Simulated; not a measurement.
# MoTe₂: the best doping with electrons

MoTe₂ (space group P6₃/mmc, No. 194), a = 3.518 Å and c = 13.974 Å, at 300 K. Bands from the unnamed code (PBE, 18 × 18 × 4 k-points) were interpolated to a fine mesh. The Boltzmann equation is solved for rigid bands with a constant relaxation time τ. The run uses the measured cell.

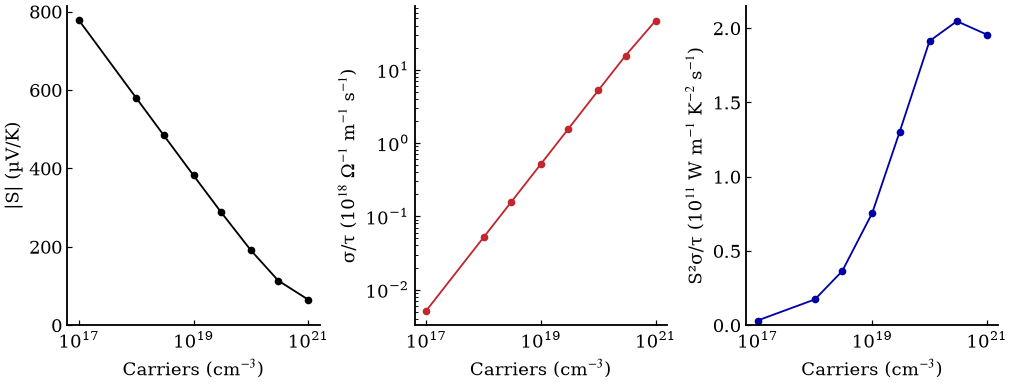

|S| falls with doping while the conductivity rises, so their combination S²σ has a best doping. Of the dopings shown, 3 × 10²⁰ cm⁻³ gives the largest S²σ/τ, 2.05 × 10¹¹ W m⁻¹ K⁻² s⁻¹, with |S| = 114 µV/K. To turn this into a power factor one needs τ, which these bands don't give: with τ = 10 fs it would be 20 µW cm⁻¹ K⁻². Whether the crystal can be doped that far is another question. The runs have no spin–orbit coupling.

Values given without a source come from calculations.

Wall times in the study that this comes from, which may hold more runs than are used here (Te2Mo, 6 atoms), all on 4 threads of Arm Neoverse V2, shared host:

| program | run | level | k-mesh | cutoff | dense mesh | runs | wall time |
| --- | --- | --- | --- | --- | --- | --- | --- |
| unnamed code | SCF | PBE, spin-orbit | 9×9×2 | 420 eV | – | 1 | 28 s |
| unnamed code | SCF, dense-mesh levels and bands, from a saved state | PBE, spin-orbit | 9×9×2 | 420 eV | 18×18×4 | 1 | 4.4 min |
| unnamed code | SCF and states at listed k-points, from a saved state | PBE, spin-orbit | 9×9×2 | 420 eV | – | 3 | 53 s to 6.1 min each |
| BoltzTraP2 | BoltzTraP2 interpolation and integration | PBE, spin-orbit | – | – | 18×18×4 | 1 | 5.4 s |
| unnamed code | SCF | PBE | 9×9×2 | 420 eV | – | 1 | 3.1 s |
| unnamed code | SCF, dense-mesh levels and bands, from a saved state | PBE | 9×9×2 | 420 eV | 18×18×4 | 1 | 14 s |
| unnamed code | SCF and states at listed k-points, from a saved state | PBE | 9×9×2 | 420 eV | – | 3 | 3.7 to 19 s each |
